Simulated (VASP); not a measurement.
# Band structure of TaN

TaN (space group Fm3̄m, No. 225); a = 4.379 Å. The plot shows bands computed with PBEsol in VASP (9 × 9 × 9 k-points). Zero is the Fermi level.

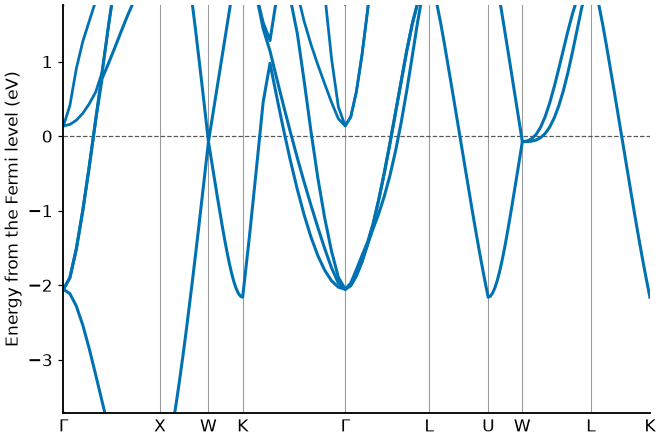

Three bands cross the Fermi level on these lines, so there is no gap. The lowest of them runs from −4.76 eV between X and Γ (about 33 % of the way from X) to 2.06 eV at L. Another, higher up, runs from −2.05 eV at Γ to 2.97 eV between X and W (about 40 % of the way from X). Spin–orbit coupling is left out; with Ta in the crystal it would split and shift some of these bands, gaps included.

Run time: 15 s on 2 MPI ranks of Intel Xeon Platinum 8559C (Emerald Rapids), shared host (VASP, SCF and bands, PBEsol, TaN, 2 atoms, k-mesh 9×9×9, cutoff 520 eV).
